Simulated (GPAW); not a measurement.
## O K ELNES/XANES of K3ClO (Pm) from DFT

Aim: the near-edge shape at the O K edge of K3ClO (Pm), and what the core hole does to it.

Calculated with GPAW 26.7.0; X-ray absorption from dipole matrix elements to empty bands, plane-wave PAW LDA.

### Step 1. Starting point

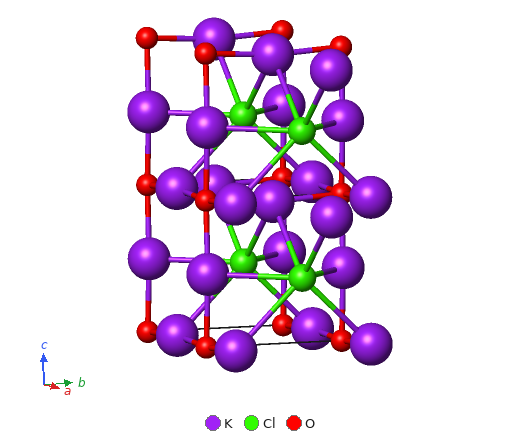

Start, viewed slightly off an axis; potassium purple, chlorine green, oxygen red. 2×1×2 cells are drawn. Some periodic images of atoms are drawn too.

Coordinates:

```
K Cl O
1.0
     5.14395    0.00000    0.00000
     0.00000    5.13677    0.00000
    -0.04096    0.00000    5.14653
K Cl O
3 1 1
Direct
  0.51601 0.00000 0.02906
  0.00298 0.50000 0.96900
  0.04091 0.00000 0.50022
  0.49838 0.50000 0.50161
  0.01403 0.00000 0.00011
```

### Step 2. Ground state of the crystal

The ground state comes first: it tells whether the system has a gap, which decides how the excited electron is treated.

Contents of scf.py:

```python
import numpy as np
from ase import Atoms
from ase.parallel import parprint, paropen
from gpaw import GPAW, PW, FermiDirac, Mixer, MixerDif, setup_paths
from gpaw.test import gen
setup_paths.insert(0, '.')
gen('O', name='nch1s', xcname='LDA', corehole=(1, 0, 0), write_xml=True)
from gpaw.mpi import world
world.barrier()

atoms = Atoms('K3ClO',
    cell=[[5.14394718, 0, 0],
     [0, 5.13676547, 0],
     [-0.0409568, 0, 5.14652504]],
    scaled_positions=[[0.51601, 0, 0.02905632],
     [0.00297589, 0.5, 0.96900341],
     [0.04090824, 0, 0.50022143],
     [0.49837712, 0.5, 0.5016102],
     [0.01403075, 0, 0.00010864]],
    pbc=True)
atoms.calc = calc = GPAW(legacy_gpaw=True, mode=PW(500), xc='LDA', setups={4: 'nch1s'},
    kpts={'size': (5, 5, 5), 'gamma': True}, occupations=FermiDirac(0.05),
    charge=0, mixer=Mixer(0.1, 5, 50), maxiter=150,
    convergence={'density': 0.0001}, txt='scf.txt')
energy = atoms.get_potential_energy() + calc.get_reference_energy()
ef = calc.get_fermi_level()
out = dict(energy=energy, fermi=ef, forces=atoms.get_forces().tolist())
parprint(f'all-electron energy {energy:.4f} eV, Fermi level {ef:.4f} eV')
ev = np.array([[calc.get_eigenvalues(k, s) for k in range(len(calc.get_ibz_k_points()))] for s in range(calc.get_number_of_spins())])
out['homo'], out['lumo'], out['counts'] = ev[ev < ef].max(), ev[ev > ef].min(), sorted(set((ev < ef).sum((0, 2)).tolist()))
out['filled'] = (ev[:, 0] < ef).sum(1).tolist()
import json
with paropen('out.json', 'w') as f:
    json.dump(out, f)
```

Run with:

```sh
$ OMP_NUM_THREADS=1 mpirun -n 4 gpaw python scf.py
```

Numbers of over 12 decimals in the logs are rounded to 6 here.

Log:

```text
Input parameters:
  convergence: {density: 0.0001}
  kpts: {gamma: True,
         size: (5, 5, 5)}
  maxiter: 150
  mixer: {backend: pulay,
          beta: 0.1,
          method: separate,
          nmaxold: 5,
          weight: 50}
  mode: {ecut: 500.0,
         name: pw}
  occupations: {fixmagmom: False,
                name: fermi-dirac,
                width: 0.05}
  setups: {4: nch1s}

Initialize ...

[... PAW data sets ...]

Reference energy: -63569.047658  # eV

Spin-paired calculation

[... convergence settings ...]
Symmetries present (total): 2
  [... symmetry matrices ...]

125 k-points: 5 x 5 x 5 Monkhorst-Pack grid
39 k-points in the irreducible part of the Brillouin zone
       k-points in crystal coordinates                weights
   0:     0.00000000    0.00000000    0.00000000          1/125
   1:     0.00000000    0.00000000    0.20000000          2/125
   2:     0.00000000    0.00000000    0.40000000          2/125
   3:     0.00000000    0.20000000    0.00000000          2/125
   4:     0.00000000    0.20000000    0.20000000          4/125
   5:     0.00000000    0.20000000    0.40000000          4/125
   6:     0.00000000    0.40000000    0.00000000          2/125
   7:     0.00000000    0.40000000    0.20000000          4/125
   8:     0.00000000    0.40000000    0.40000000          4/125
   9:     0.20000000    0.00000000   -0.40000000          2/125
          ...
  38:     0.40000000    0.40000000    0.40000000          4/125

Wave functions: Plane wave expansion
  Cutoff energy: 500.000 eV
  Number of coefficients (min, max): 3419, 3478
  Pulay-stress correction: 0.000000 eV/Ang^3 (de/decut=0.000000)
  Using FFTW library
  Wavefunction extrapolation:
    Improved wavefunction reuse through dual PAW basis

Occupation numbers: Fermi-Dirac:
  width: 0.0500  # eV

Eigensolver
   Davidson(niter=2)

Densities:
  Coarse grid: 27*27*27 grid
  Fine grid: 54*54*54 grid
  Total Charge: 0.000000

Density mixing:
  Method: separate
  Backend: pulay
  Linear mixing parameter: 0.1
  old densities: 5
  Width of damping distribution: 1.1
  Damping of long wavelength oscillations: 50

[... Hamiltonian set-up ...]
Number of atoms: 5
Number of atomic orbitals: 23
Number of bands in calculation: 23
Number of valence electrons: 40
Bands to converge: occupied

... initialized

Initializing position-dependent things.

Density initialized from atomic densities
Creating initial wave functions:
  23 bands from LCAO basis set

         K

               Cl
        K

       O     K

Atomic positions and initial magnetic moments

Positions:
   0 K      2.653138    0.000000    0.149539    ( 0.0000,  0.0000,  0.0000)
   1 K     -0.024379    2.568383    4.987000    ( 0.0000,  0.0000,  0.0000)
   2 K      0.189942    0.000000    2.574402    ( 0.0000,  0.0000,  0.0000)
   3 Cl     2.543081    2.568383    2.581549    ( 0.0000,  0.0000,  0.0000)
   4 O      0.072169    0.000000    0.000559    ( 0.0000,  0.0000,  0.0000)

Unit cell:
           periodic     x           y           z      points  spacing
  1. axis:    yes    5.143947    0.000000    0.000000    27     0.1905
  2. axis:    yes    0.000000    5.136765    0.000000    27     0.1903
  3. axis:    yes   -0.040957    0.000000    5.146525    27     0.1906

  Lengths:   5.143947   5.136765   5.146688
  Angles:   90.000000  90.455959  90.000000

Effective grid spacing dv^(1/3) = 0.1905

iter:   1   -23.232802
iter:   2   -21.127308   -0.94  -1.13
iter:   3   -19.305962   -0.62  -1.21
iter:   4   -19.382927   -1.72  -1.38
iter:   5   -19.009086   -1.30  -1.49
iter:   6   -19.195483   -1.16  -2.03
iter:   7   -19.041613   -1.47  -1.83
iter:   8   -19.015763   -2.59  -2.08
iter:   9   -19.023300   -2.65  -2.85
iter:  10   -19.018233c  -3.58  -2.52
iter:  11   -19.016117c  -3.27  -2.71
iter:  12   -19.015987c  -4.63  -3.34
iter:  13   -19.015989c  -5.64  -3.66
iter:  14   -19.015986c  -5.90  -3.72
iter:  15   -19.015994c  -5.67  -3.94
iter:  16   -19.015983c  -5.98  -3.84
iter:  17   -19.015989c  -5.85  -4.19c
iter:  18   -19.015983c  -6.25  -4.07c
iter:  19   -19.015984c  -6.97  -4.45c
iter:  20   -19.015984c  -7.75c -4.47c

Converged after 20 iterations.

Dipole moment: (-9.604709, 0.000000, 0.210982) |e|*Ang

Energy contributions relative to reference atoms: (reference = -63569.047658)

Kinetic:         -1.498773
Potential:       +5.904722
External:        +0.000000
XC:             -21.456342
Entropy (-ST):   -0.000011
Local:           -1.965584
SIC:             +0.000000
--------------------------
Free energy:    -19.015989
Extrapolated:   -19.015984

Showing only first 2 kpts
 Kpt  Band  Eigenvalues  Occupancy
  0    18      2.63784    1.99990
  0    19      2.63937    1.99989
  0    20      3.49443    0.00138
  0    21      5.54285    0.00000

  1    18      2.59456    1.99996
  1    19      2.59463    1.99996
  1    20      3.97410    0.00000
  1    21      5.78186    0.00000

Fermi level: 3.13057

Gap: 0.855 eV
Transition (v -> c):
  (s=0, k=0, n=19, [0.00, 0.00, 0.00]) -> (s=0, k=0, n=20, [0.00, 0.00, 0.00])
No difference between direct/indirect transitions

Forces in eV/Ang:
  0 K    -0.00009    0.00000   -0.01686
  1 K     0.01927    0.00000    0.01712
  2 K    -0.00046    0.00000   -0.00544
  3 Cl   -0.01748    0.00000    0.00467
  4 O    -0.00728    0.00000    0.00034
Scalar-relativistic atomic LDA calculation for O (Oxygen, Z=8)
Core hole in 1s state (1s occupation: 2.0)
300 radial gridpoints.
|------------------------------------------------|
|------------------------------------------------|
[... the atom generator's iteration count ...]

Energy contributions:
-------------------------
Kinetic:      +74.266897
XC:            -7.772280
Potential:   -141.018865
-------------------------
Total:        -74.524248

state      eigenvalue         ekin         rmax
-----------------------------------------------
1s^2.0 :   -18.772897    28.821965        0.130
2s^2.0 :    -0.872866     3.204810        0.874
2p^4.0 :    -0.337925     2.553337        0.813
-----------------------------------------------
(units: Bohr and Hartree)

Generating PAW setup
Kinetic energy of the core from tauc = 57.689706
Cutoffs:
rc(s)=1.300
rc(p)=1.130
rc(d)=1.170
rc(vbar)=1.300
rc(comp)=1.260
rc(nct)=1.300

Kinetic energy of the core states: 57.643930
Charge: 0.0
Core electrons: 2.0
Valence electrons: 6.0
Pseudo-core charge: 0.000776
Shape function alpha=6.299
Pseudo-electron charge 5.666261
state    eigenvalue         norm
--------------------------------
2s(2) :    -0.872866     1.079797
*s    :     0.127134
2p(4) :    -0.337925     0.876472
*p    :     0.662075
*d    :     0.000000
--------------------------------

Diagonalizing with gridspacing h=0.050

state   all-electron     PAW
-------------------------------
2s:      -0.872866    -0.873954
2p:      -0.337925    -0.341740
*d:                    0.050276
*f:                    0.077289
-------------------------------
all-electron energy -63588.0636 eV, Fermi level 3.1306 eV
```

The job ended after 18 s (4 MPI ranks of Arm Neoverse V2, shared host; peak memory 0.21 GiB).

The mesh shows a gap of 0.86 eV, so the hole is first treated in a charged cell, without the excited electron.

### Step 3. Spectrum without a core hole, O atom 5

This cheap baseline ignores the attraction of the hole: it shows the absorber's empty states as they are in the ground state. The data set with a hole of occupation 0 only carries the core orbital.

The absorber has 3 K at 2.57 Å, 2 K at 2.58 Å and 1 K at 2.59 Å (octahedral, site symmetry m).

Contents of xas.py:

```python
import numpy as np
from ase import Atoms
from ase.parallel import parprint, paropen
from gpaw import GPAW, PW, FermiDirac, Mixer, MixerDif, setup_paths
from gpaw.test import gen
setup_paths.insert(0, '.')
gen('O', name='nch1s', xcname='LDA', corehole=(1, 0, 0), write_xml=True)
from gpaw.mpi import world
world.barrier()

atoms = Atoms('K3ClO',
    cell=[[5.14394718, 0, 0],
     [0, 5.13676547, 0],
     [-0.0409568, 0, 5.14652504]],
    scaled_positions=[[0.51601, 0, 0.02905632],
     [0.00297589, 0.5, 0.96900341],
     [0.04090824, 0, 0.50022143],
     [0.49837712, 0.5, 0.5016102],
     [0.01403075, 0, 0.00010864]],
    pbc=True)
atoms.calc = calc = GPAW(legacy_gpaw=True, mode=PW(500), xc='LDA', setups={4: 'nch1s'},
    kpts={'size': (5, 5, 5), 'gamma': True}, occupations=FermiDirac(0.02),
    charge=0, mixer=Mixer(0.1, 5, 50), maxiter=150,
    convergence={'density': 0.0001}, txt='scf.txt')
energy = atoms.get_potential_energy() + calc.get_reference_energy()
ef = calc.get_fermi_level()
out = dict(energy=energy, fermi=ef, forces=atoms.get_forces().tolist())
parprint(f'all-electron energy {energy:.4f} eV, Fermi level {ef:.4f} eV')
ev = np.array([[calc.get_eigenvalues(k, s) for k in range(len(calc.get_ibz_k_points()))] for s in range(calc.get_number_of_spins())])
out['homo'], out['lumo'], out['counts'] = ev[ev < ef].max(), ev[ev > ef].min(), sorted(set((ev < ef).sum((0, 2)).tolist()))
out['filled'] = (ev[:, 0] < ef).sum(1).tolist()

from ase.units import Ha
from gpaw.xas import dipole_matrix_elements
nb = int(calc.get_number_of_electrons() / 2) + 84
top, nb = nb, nb + 8 + nb // 12
nscf = calc.fixed_density(kpts={'size': (5, 5, 5), 'gamma': True}, nbands=nb,
    convergence={'bands': top, 'eigenstates': 1e-5}, maxiter=60, txt='nscf.txt')
cell = atoms.cell.array
ops = [cell.T @ U.T @ np.linalg.inv(cell.T) for U in nscf.wfs.kd.symmetry.op_scc]
filled = [20]  # bands filled in the ground state, by spin
E = np.arange(-25, 34, 0.1)
fwhm = np.interp(E, [4, 25], [0.9, 3.5])
Y, X, zero, highest = 0, 0, 1e9, 1e9
for spin in range(nscf.get_number_of_spins()):
    wfs = nscf.wfs
    A = dipole_matrix_elements(wfs.setups[4])
    eps = np.zeros((wfs.kd.nibzkpts, nb))
    d = np.zeros((3, A.shape[1], wfs.kd.nibzkpts, nb), complex)
    for kpt in wfs.kpt_u:
        if kpt.s == spin and 4 in kpt.P_ani:
            eps[kpt.k] = kpt.eps_n * Ha
            d[:, :, kpt.k] = (kpt.weight * wfs.nspins / 2) ** 0.5 * np.inner(A, kpt.P_ani[4])
    world.sum(eps)
    world.sum(d)
    T = np.einsum('amkn,bmkn->abkn', d, d.conj()).real
    T = sum(np.einsum('ai,ijkn,bj->abkn', R, T, R) for R in ops) / len(ops)
    empty = np.ones_like(eps, bool) & (np.arange(nb) >= filled[spin])
    zero, highest = min(zero, eps[empty].min()), min(highest, eps[:, top - 1].min())
    lines = [(eps, T, empty)] if spin == 0 else lines + [(eps, T, empty)]
for eps, T, empty in lines:
    f = np.einsum('aakn->akn', T).reshape(3, -1)
    x = eps.ravel() - zero
    w = np.interp(x, E, fwhm) / 2.35482
    g = np.exp(-0.5 * ((E[:, None] - x) / w) ** 2) / (w * (2 * np.pi) ** 0.5)
    Y = Y + (f * empty.ravel()) @ g.T
    X = X + (f * ~empty.ravel()) @ g.T
out.update(E=E.round(2).tolist(), xas=Y.tolist(), xes=X.tolist(), zero=zero, valid=highest - zero, nk=len(eps), nb=nb)
for i in range(0, len(E), 10):
    parprint(f'{E[i]:7.2f}', *(f'{v:10.3e}' for v in Y[:, i]))
import json
with paropen('out.json', 'w') as f:
    json.dump(out, f)
```

Run with:

```sh
$ OMP_NUM_THREADS=1 mpirun -n 4 gpaw python xas.py
```

Log:

```text
Input parameters:
  convergence: {density: 0.0001}
  kpts: {gamma: True,
         size: (5, 5, 5)}
  maxiter: 150
  mixer: {backend: pulay,
          beta: 0.1,
          method: separate,
          nmaxold: 5,
          weight: 50}
  mode: {ecut: 500.0,
         name: pw}
  occupations: {fixmagmom: False,
                name: fermi-dirac,
                width: 0.02}
  setups: {4: nch1s}

Initialize ...

[...]
*p    :     0.662075
*d    :     0.000000
--------------------------------

Diagonalizing with gridspacing h=0.050

state   all-electron     PAW
-------------------------------
2s:      -0.872866    -0.873954
2p:      -0.337925    -0.341740
*d:                    0.050276
*f:                    0.077289
-------------------------------
all-electron energy -63588.0636 eV, Fermi level 3.1124 eV
[...]
32.00  6.981e-05  6.997e-05  6.949e-05
  33.00  7.027e-05  7.004e-05  6.974e-05
[key lines of the parts left out:]
Converged after 21 iterations.
Dipole moment: (-9.604727, 0.000000, 0.210982) |e|*Ang
Free energy:    -19.015988
Fermi level: 3.11236
```

Elapsed: 76 s, on 4 MPI ranks; peak memory 0.35 GiB; 5.1 min of CPU time.

The O K spectrum, O atom 5, no core hole (energy from the lowest empty level; intensity scaled to a mean of 1 over the first 20 eV; polarised curves are means over the symmetry-equivalent atoms):

```tsv
E (eV)	isotropic	ε ∥ x	ε ∥ y	ε ∥ z
-2.0	0.00	0.00	0.00	0.00
-0.5	0.00	0.00	0.00	0.00
1.0	0.23	0.24	0.23	0.23
2.5	0.56	0.56	0.55	0.58
4.0	1.17	1.17	1.20	1.14
5.5	1.56	1.57	1.56	1.57
7.0	0.84	0.85	0.83	0.85
8.5	2.47	2.48	2.43	2.51
10.0	1.33	1.32	1.34	1.31
11.5	1.01	1.01	1.03	1.00
13.0	1.11	1.11	1.10	1.11
14.5	0.89	0.89	0.91	0.88
16.0	0.64	0.63	0.64	0.63
17.5	0.70	0.70	0.70	0.70
19.0	0.69	0.69	0.68	0.69
20.5	0.80	0.81	0.80	0.80
22.0	1.09	1.09	1.08	1.10
23.5	1.07	1.06	1.06	1.07
25.0	0.82	0.82	0.82	0.82
26.5	0.78	0.78	0.78	0.78
28.0	0.86	0.86	0.86	0.86
29.5	0.87	0.87	0.88	0.87
31.0	0.86	0.86	0.86	0.86
```

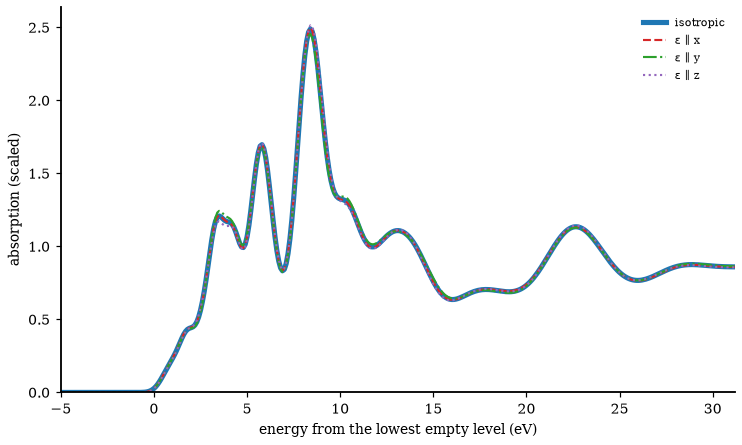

The O K edge, O atom 5, no core hole: main maxima at 3.5, 5.8 and 8.4 eV.

Main maxima below 24 eV (height): 3.5 eV (1.21), 5.8 eV (1.70), 8.4 eV (2.49), 13.1 eV (1.11) and 22.7 eV (1.13). A K edge sees empty p states on the absorber.

The same matrix elements for filled bands give the O K emission of O atom 5 (ground-state approximation; energy from the lowest empty level, largest value 1):

```tsv
E (eV)	emission
-24.0	0.00
-22.5	0.00
-21.0	0.00
-19.5	0.00
-18.0	0.00
-16.5	0.00
-15.0	0.00
-13.5	0.00
-12.0	0.00
-10.5	0.00
-9.0	0.00
-7.5	0.00
-6.0	0.00
-4.5	0.00
-3.0	0.00
-1.5	0.95
0.0	0.01
1.5	0.00
3.0	0.00
```

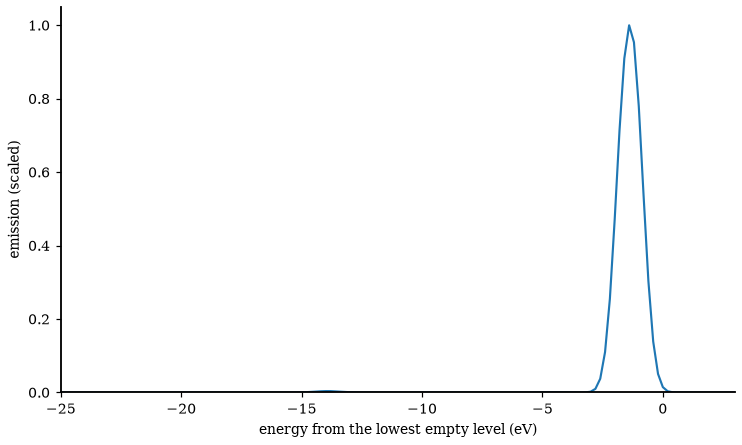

X-ray emission from the filled bands.

Emission maxima: -1.4 eV (1.00).

### Step 4. Supercell without a hole, the energy reference

The photon energy needs a difference of total energies, so the cell and mesh of the coming hole run are first run without a hole.

scf.py, as its differences from that of step 2:

```diff
@@ -10,14 +10,19 @@
 
-atoms = Atoms('K3ClO',
-    cell=[[5.14394718, 0, 0],
-     [0, 5.13676547, 0],
-     [-0.0409568, 0, 5.14652504]],
-    scaled_positions=[[0.51601, 0, 0.02905632],
-     [0.00297589, 0.5, 0.96900341],
-     [0.04090824, 0, 0.50022143],
-     [0.49837712, 0.5, 0.5016102],
-     [0.01403075, 0, 0.00010864]],
+atoms = Atoms('K6Cl2O2',
+    cell=[[5.10299038, 0, 5.14652504],
+     [-5.14394718, 5.13676547, 0],
+     [-5.14394718, -5.13676547, 0]],
+    scaled_positions=[[0.02905632, 0.75652316, 0.75652316],
+     [0.02905632, 0.25652316, 0.25652316],
+     [0.96900341, 0.73301376, 0.23301376],
+     [0.96900341, 0.23301376, 0.73301376],
+     [0.50022143, 0.22965659, 0.22965659],
+     [0.50022143, 0.7296566, 0.7296566],
+     [0.5016102, 0.25161654, 0.75161654],
+     [0.5016102, 0.75161654, 0.25161654],
+     [0.00010864, 0.99303895, 0.99303895],
+     [0.00010864, 0.49303895, 0.49303895]],
     pbc=True)
-atoms.calc = calc = GPAW(legacy_gpaw=True, mode=PW(500), xc='LDA', setups={4: 'nch1s'},
-    kpts={'size': (5, 5, 5), 'gamma': True}, occupations=FermiDirac(0.05),
+atoms.calc = calc = GPAW(legacy_gpaw=True, mode=PW(500), xc='LDA', setups={8: 'nch1s'},
+    kpts={'size': (4, 3, 3), 'gamma': True}, occupations=FermiDirac(0.02),
     charge=0, mixer=Mixer(0.1, 5, 50), maxiter=150,
```

Run with:

```sh
$ OMP_NUM_THREADS=1 mpirun -n 4 gpaw python scf.py
```

Log:

```text
Input parameters:
  convergence: {density: 0.0001}
  kpts: {gamma: True,
         size: (4, 3, 3)}
  maxiter: 150
  mixer: {backend: pulay,
          beta: 0.1,
          method: separate,
          nmaxold: 5,
          weight: 50}
  mode: {ecut: 500.0,
         name: pw}
  occupations: {fixmagmom: False,
                name: fermi-dirac,
                width: 0.02}
  setups: {8: nch1s}

Initialize ...

[...]
2s(2) :    -0.872866     1.079797
*s    :     0.127134
2p(4) :    -0.337925     0.876472
*p    :     0.662075
*d    :     0.000000
--------------------------------

Diagonalizing with gridspacing h=0.050

state   all-electron     PAW
-------------------------------
2s:      -0.872866    -0.873954
2p:      -0.337925    -0.341740
*d:                    0.050276
*f:                    0.077289
-------------------------------
all-electron energy -127176.1272 eV, Fermi level 3.0879 eV
[key lines of the parts left out:]
Converged after 20 iterations.
Dipole moment: (-2.597486, -0.000000, 0.421953) |e|*Ang
Free energy:    -38.031914
Fermi level: 3.08790
```

Wall time 38 s (4 MPI ranks); peak memory 0.3 GiB.

Reference energy: -127176.127 eV with the cores included.

(Part 1 of 3 ends here.)

[Banner, clock and machine lines of the logs are left out without a mark of their own.]

[Logs are printed without paths, hosts, clocks, repeated set-up lines and the standing remarks that a program may print on its own settings, such as how far it seeks lower states.]

[Hosts, paths, dates, database ids (printed as entryN), source tags and the programs' standing remarks are cut or masked in the printed files.]

[Lists of maxima count a maximum above −3 eV only where it reaches 4 % of the highest in the window and stands out from its surroundings by 2 % of it (1.5 % where it reaches 55 %); shoulders and weaker maxima are passed over, and of the rest the first, up to two pre-edge ones and the few strongest are named.]
